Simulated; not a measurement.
# AlSiH (singlet): from Hartree-Fock to the top rungs at distance Si1–Al2 = 4.316 Å, 6-31G, part 2 of 2

Gaussian basis; 6-31G, core rule «outside noble gas», up to 10 orbitals frozen. The steps go on from the part before.

### Step 11. CASSCF and MRCISD+Q, 2 electrons in 2 orbitals

in.yaml

```yaml
crystal:
  periodic: [false, false, false]
  atoms:
    - {symbol: Si, position_ang: [0.000000, 0.000000, 3.408935]}
    - {symbol: Al, position_ang: [0.000000, 0.000000, -0.907065]}
    - {symbol: H, position_ang: [0.000000, 0.000000, -2.501871]}
basis:
  gaussian: {orbitals: 6-31G}
correlation: {method: fic_mrcisd_q, electrons: outside_noble_gas, active_space: {window: {electrons: 2, orbitals: 2}}}
```

Run with:

```
> dft run in.yaml --threads 1 --pin off --events-out ev --progress --plain --max-ram 2393MiB
```

Log (excerpt; [...] marks lines left out):

```text
Functional definition: HF
  name "HF"
  cite "Fock, Z. Phys. 61, 126 (1930) doi:10.1007/BF01340294"
  parent pbe
[...]
310 factors; integrals over basis functions are off by at most 1.5e-4 eV
[...]
mean field -14454.65946996 eV, -531.1989378008 hartree, gradient 6.8e-7 eV, S^2 0.000000; 11 other end points of the search recorded, 0 dependent functions left out; unrestricted orbitals would lower it
reference -14454.65946996 eV, -531.1989378008 hartree; 14, 14 occupied and 14, 14 virtual orbitals, 310 factors
state -14455.18551438 eV, -531.2182695769 hartree
contracted CI cycle   1: correlation 0.00000000 eV, 0.0000000000 hartree, residual 7.13e0 eV
contracted CI cycle   2: correlation -1.76202074 eV, -0.0647530679 hartree, residual 1.26e0 eV
contracted CI cycle   3: correlation -1.82547970 eV, -0.0670851416 hartree, residual 3.40e-1 eV
[...]
contracted CI cycle  14: correlation -1.86334650 eV, -0.0684767208 hartree, residual 3.29e-3 eV
contracted CI cycle  15: correlation -1.86334699 eV, -0.0684767388 hartree, residual 1.66e-3 eV
contracted CI cycle  16: correlation -1.86334716 eV, -0.0684767451 hartree, residual 1.29e-3 eV
contracted CI cycle  17: correlation -1.86334727 eV, -0.0684767493 hartree, residual 1.14e-3 eV
contracted CI cycle  18: correlation -1.86334736 eV, -0.0684767523 hartree, residual 7.81e-4 eV
contracted CI cycle  19: correlation -1.86334739 eV, -0.0684767536 hartree, residual 5.15e-4 eV
contracted CI cycle  20: correlation -1.86334740 eV, -0.0684767541 hartree, residual 2.75e-4 eV
state -14454.96661533 eV, -531.2102251852 hartree; corrected -14457.02589351 eV, -531.2859022625 hartree
state -14455.18551438 eV, -531.2182695769 hartree; corrected -14457.17873271 eV, -531.2915189994 hartree
the orbitals are reached from a further start. From the first start the search ends at -14455.02149839 eV, -531.2122421004 hartree
Total energy: -14457.17873271 eV, -531.2915189994 hartree
```

Run time: 1.6 s. Hardware: 1 thread of Arm Neoverse V1, shared host.

From the report: 2 determinants; active occupations 1.00, 1.00.

### Step 12. CASSCF and NEVPT2, 2 electrons in 2 orbitals

Edit in.yaml of step 11 so:

```diff
@@ -8,2 +8,2 @@
   gaussian: {orbitals: 6-31G}
-correlation: {method: fic_mrcisd_q, electrons: outside_noble_gas, active_space: {window: {electrons: 2, orbitals: 2}}}
+correlation: {method: sc_nevpt2, electrons: outside_noble_gas, active_space: {window: {electrons: 2, orbitals: 2}}}
```

The command is unchanged.

Log (excerpt; [...] marks lines left out):

```text
Functional definition: HF
  name "HF"
  cite "Fock, Z. Phys. 61, 126 (1930) doi:10.1007/BF01340294"
  parent pbe
[...]
310 factors; integrals over basis functions are off by at most 1.5e-4 eV
[...]
mean field -14454.65946996 eV, -531.1989378008 hartree, gradient 6.8e-7 eV, S^2 0.000000; 11 other end points of the search recorded, 0 dependent functions left out; unrestricted orbitals would lower it
reference -14454.65946996 eV, -531.1989378008 hartree; 14, 14 occupied and 14, 14 virtual orbitals, 310 factors
state -14455.18551438 eV, -531.2182695769 hartree
state -14455.18551438 eV, -531.2182695769 hartree; corrected -14456.40726832 eV, -531.2631682060 hartree
state -14455.02151144 eV, -531.2122425799 hartree
state -14455.02151144 eV, -531.2122425799 hartree; corrected -14456.17092967 eV, -531.2544829208 hartree
state -14455.18551438 eV, -531.2182695769 hartree; corrected -14456.40726832 eV, -531.2631682060 hartree
state -14454.96661533 eV, -531.2102251852 hartree
state -14454.96661533 eV, -531.2102251852 hartree; corrected -14456.15851177 eV, -531.2540265715 hartree
state -14455.18551438 eV, -531.2182695769 hartree; corrected -14456.40726832 eV, -531.2631682060 hartree
the orbitals are reached from a further start. From the first start the search ends at -14455.02149839 eV, -531.2122421004 hartree
Total energy: -14456.40726832 eV, -531.2631682060 hartree
```

It took 1.1 s on 1 thread of Arm Neoverse V1, shared host.

From the report: 2 determinants; active occupations 1.00, 1.00.

### Step 13. CASSCF and MRCISD+Q, 8 electrons in 9 orbitals

Edit in.yaml of step 12 so:

```diff
@@ -8,2 +8,2 @@
   gaussian: {orbitals: 6-31G}
-correlation: {method: sc_nevpt2, electrons: outside_noble_gas, active_space: {window: {electrons: 2, orbitals: 2}}}
+correlation: {method: fic_mrcisd_q, electrons: outside_noble_gas, active_space: {window: {electrons: 8, orbitals: 9}, shells: [{species: Al, l: s, shell: 3}, {species: Al, l: p, shell: 3}, {species: H, l: s, shell: 1}, {species: Si, l: s, shell: 3}, {species: Si, l: p, shell: 3}]}}
```

The command is unchanged.

Log (excerpt; [...] marks lines left out):

```text
Functional definition: HF
  name "HF"
  cite "Fock, Z. Phys. 61, 126 (1930) doi:10.1007/BF01340294"
  parent pbe
[...]
538 factors; integrals over basis functions are off by at most 6.9e-8 eV
[...]
mean field -14454.65952327 eV, -531.1989397600 hartree, gradient 3.1e-6 eV, S^2 0.000000; 10 other end points of the search recorded, 0 dependent functions left out; unrestricted orbitals would lower it
reference -14454.65952327 eV, -531.1989397600 hartree; 14, 14 occupied and 14, 14 virtual orbitals, 538 factors
state -14456.53422665 eV, -531.2678338385 hartree
contracted CI cycle   1: correlation 0.00000000 eV, 0.0000000000 hartree, residual 4.19e0 eV
contracted CI cycle   2: correlation -0.54949272 eV, -0.0201934850 hartree, residual 1.22e0 eV
contracted CI cycle   3: correlation -0.58333739 eV, -0.0214372537 hartree, residual 3.52e-1 eV
[...]
contracted CI cycle   8: correlation -0.58631400 eV, -0.0215466421 hartree, residual 6.01e-4 eV
contracted CI cycle   1: correlation 0.00000000 eV, 0.0000000000 hartree, residual 4.19e0 eV
contracted CI cycle   2: correlation -0.54949272 eV, -0.0201934850 hartree, residual 1.22e0 eV
contracted CI cycle   3: correlation -0.58333739 eV, -0.0214372537 hartree, residual 3.52e-1 eV
contracted CI cycle   4: correlation -0.58604873 eV, -0.0215368937 hartree, residual 1.00e-1 eV
contracted CI cycle   5: correlation -0.58629281 eV, -0.0215458634 hartree, residual 2.58e-2 eV
contracted CI cycle   6: correlation -0.58631264 eV, -0.0215465920 hartree, residual 7.58e-3 eV
contracted CI cycle   7: correlation -0.58631391 eV, -0.0215466387 hartree, residual 1.89e-3 eV
contracted CI cycle   8: correlation -0.58631400 eV, -0.0215466421 hartree, residual 6.01e-4 eV
state -14456.53422665 eV, -531.2678338385 hartree; corrected -14457.13339388 eV, -531.2898528283 hartree
Total energy: -14457.13339388 eV, -531.2898528283 hartree
Checks for a lower state left out: starts, orbital_swaps
```

Run time: 9.5 s. Hardware: 1 thread of Arm Neoverse V1, shared host; peak memory 0.32 GiB.

From the report: 3,880 determinants; active occupations 1.97, 1.96, 1.91, 1.00, 1.00, 0.04, 0.04, 0.04, 0.02.

### Step 14. CASSCF and NEVPT2, 8 electrons in 9 orbitals

in.yaml

```yaml
crystal:
  periodic: [false, false, false]
  atoms:
    - {symbol: Si, position_ang: [0.000000, 0.000000, 3.408935]}
    - {symbol: Al, position_ang: [0.000000, 0.000000, -0.907065]}
    - {symbol: H, position_ang: [0.000000, 0.000000, -2.501871]}
basis:
  gaussian: {orbitals: 6-31G}
correlation: {method: sc_nevpt2, electrons: outside_noble_gas, active_space: {window: {electrons: 8, orbitals: 9}, shells: [{species: Al, l: s, shell: 3}, {species: Al, l: p, shell: 3}, {species: H, l: s, shell: 1}, {species: Si, l: s, shell: 3}, {species: Si, l: p, shell: 3}]}}
```

The command is unchanged.

Log (excerpt; [...] marks lines left out):

```text
Functional definition: HF
  name "HF"
  cite "Fock, Z. Phys. 61, 126 (1930) doi:10.1007/BF01340294"
  parent pbe
[...]
538 factors; integrals over basis functions are off by at most 6.9e-8 eV
[...]
mean field -14454.65952327 eV, -531.1989397600 hartree, gradient 3.1e-6 eV, S^2 0.000000; 10 other end points of the search recorded, 0 dependent functions left out; unrestricted orbitals would lower it
reference -14454.65952327 eV, -531.1989397600 hartree; 14, 14 occupied and 14, 14 virtual orbitals, 538 factors
state -14456.53422665 eV, -531.2678338385 hartree
state -14456.53422665 eV, -531.2678338385 hartree; corrected -14456.89429731 eV, -531.2810661913 hartree
Total energy: -14456.89429731 eV, -531.2810661913 hartree
Checks for a lower state left out: starts, orbital_swaps
```

It took 7 s on 1 thread of Arm Neoverse V1, shared host.

From the report: 3,880 determinants; active occupations 1.97, 1.96, 1.91, 1.00, 1.00, 0.04, 0.04, 0.04, 0.02.

### Step 15. Full CI

in.yaml

```yaml
crystal:
  periodic: [false, false, false]
  atoms:
    - {symbol: Si, position_ang: [0.000000, 0.000000, 3.408935]}
    - {symbol: Al, position_ang: [0.000000, 0.000000, -0.907065]}
    - {symbol: H, position_ang: [0.000000, 0.000000, -2.501871]}
basis:
  gaussian: {orbitals: 6-31G}
correlation: {method: fci, electrons: outside_noble_gas}
```

Same command.

Log (excerpt; [...] marks lines left out):

```text
Functional definition: HF
  name "HF"
  cite "Fock, Z. Phys. 61, 126 (1930) doi:10.1007/BF01340294"
  parent pbe
[...]
538 factors; integrals over basis functions are off by at most 6.9e-8 eV
[...]
mean field -14454.65952327 eV, -531.1989397600 hartree, gradient 3.1e-6 eV, S^2 0.000000; 10 other end points of the search recorded, 0 dependent functions left out; unrestricted orbitals would lower it
[...]
unrestricted determinant -14455.71836540 eV, -531.2378514906 hartree, S^2 1.0000
10 core orbitals not correlated: weight in the atoms' cores, before any rotation towards them, 1.000 or more for the frozen orbitals, at most 0.000 for the correlated occupied ones
reference -14454.65952327 eV, -531.1989397600 hartree; 4, 4 occupied and 14, 14 virtual orbitals, 538 factors
state -14457.15135612 eV, -531.2905129281 hartree
Total energy: -14457.15135612 eV, -531.2905129281 hartree
```

Wall time 33 s (1 thread of Arm Neoverse V1, shared host); peak memory 0.34 GiB.

From the report: 2,341,648 determinants, symmetry A1.

### Step 16. Natural occupations

Natural occupations of the FCI state about the gap (report; correlated orbitals 1 to 10): 1.966, 1.951, 1.883, 1.001, 0.969, 0.058, 0.052, 0.051, 0.029, 0.009. The count of effectively unpaired electrons, Σ n²(2 − n)², is 2.10; a single determinant of this spin has 0.

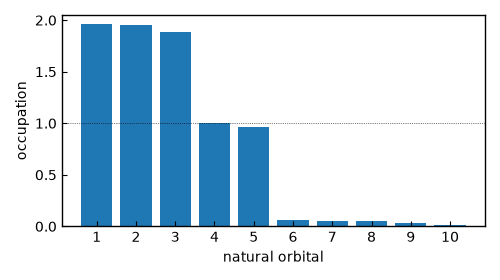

Natural occupations of the FCI state.

### Step 17. All levels against the top one

The yardstick is full CI for this spin, exact in this basis with these frozen cores. Rows without a time come out of other runs: HF, MP2 and CCSD of CCSD(T), CCSDT of CCSDT(Q), CASSCF and MRCISD of the multireference runs. The times of RCCSD(T) include forces.

Differences are taken before rounding.

| method | energy from the lowest RHF (kJ/mol) | from FCI (kJ/mol) | time |
| --- | --- | --- | --- |
| RHF | 0.0 | +240.4 |  |
| RMP2 | -138.7 | +101.7 |  |
| CISD | -204.7 | +35.8 | 0.6 s |
| RCCSD | -227.7 | +12.7 |  |
| RCCSD(T) | -232.4 | +8.1 | 1.5 s |
| BCCD(T) | -232.3 | +8.1 | 0.93 s |
| RCCSDT | -239.2 | +1.2 |  |
| CISDTQ | -235.4 | +5.1 | 2.8 s |
| RCCSDT(Q) | -240.1 | +0.3 | 1.8 s |
| RCCSDTQ | -240.4 | 0.0 | 22 s |
| CASSCF pair | -50.8 | +189.7 |  |
| NEVPT2 pair | -168.6 | +71.8 | 1.1 s |
| MRCISD pair | -227.4 | +13.0 |  |
| MRCISD+Q pair | -243.1 | -2.6 | 1.6 s |
| CASSCF valence | -180.9 | +59.5 |  |
| NEVPT2 valence | -215.6 | +24.8 | 7 s |
| MRCISD valence | -237.5 | +3.0 |  |
| MRCISD+Q valence | -238.7 | +1.7 | 9.5 s |
| FCI | -240.4 | 0 | 33 s |

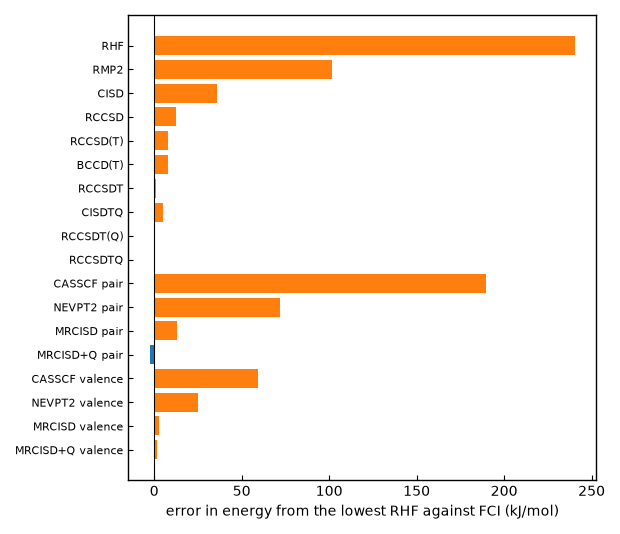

Deviations from FCI, method by method.

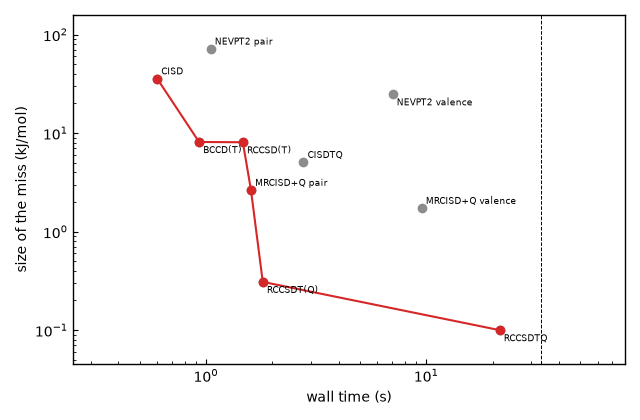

Accuracy for the time spent; red marks the levels that beat every quicker one drawn (of those quicker than the yardstick), and the dashed line is the time of FCI. Misses under 0.1 kJ/mol are drawn at that value. Times are from a shared host.

Left out of the table: UHF, UMP2, UCCSD, UCCSD(T), UCCSDT, UCCSDT(Q) (another determinant or state than the rows shown).

The program flags RCCSDT(Q), RCCSDTQ as in doubt (see the logs), so those rows may rest on another solution; read them beside their warnings.

### Step 18. What came out

The summary covers parts 1 to 2.

```
                         quantity                                                                        value
         FCI below the RHF energy                                                                   -2.4919 eV
                    RMP2 from FCI                                                                +101.7 kJ/mol
                   RCCSD from FCI                                                                 +12.7 kJ/mol
                RCCSD(T) from FCI                                                                  +8.1 kJ/mol
               RCCSDT(Q) from FCI                                                                  +0.3 kJ/mol
             NEVPT2 pair from FCI                                                                 +71.8 kJ/mol
           MRCISD+Q pair from FCI                                                                  -2.6 kJ/mol
          NEVPT2 valence from FCI                                                                 +24.8 kJ/mol
levels within 1 kcal/mol (43 meV)  RCCSDT, RCCSDT(Q), RCCSDTQ, MRCISD+Q pair, MRCISD valence, MRCISD+Q valence
                    T1 diagnostic                                                                        0.014
   effectively unpaired electrons                                                                         2.10
```

**Reading.** RCCSD(T) misses by +8.1 kJ/mol, 3.4 % of the correlation energy. MRCISD+Q pair falls below full CI: the +Q correction isn't variational, and the cores differ from full CI's. The occupations show strong static correlation (2.1 unpaired electrons where one determinant has 0). Coupled cluster on one determinant still stays close here. Of the multireference levels listed MRCISD+Q valence comes nearest in total energy (+1.7 kJ/mol), which doesn't show that its space is the better one. These misses are within one basis, not against nature.

For cost: RCCSDTQ gets within 0.0 kJ/mol in 22 s, where FCI took 33 s; the quickest level in the cost chart, CISD, takes 0.6 s and misses by 35.8 kJ/mol.
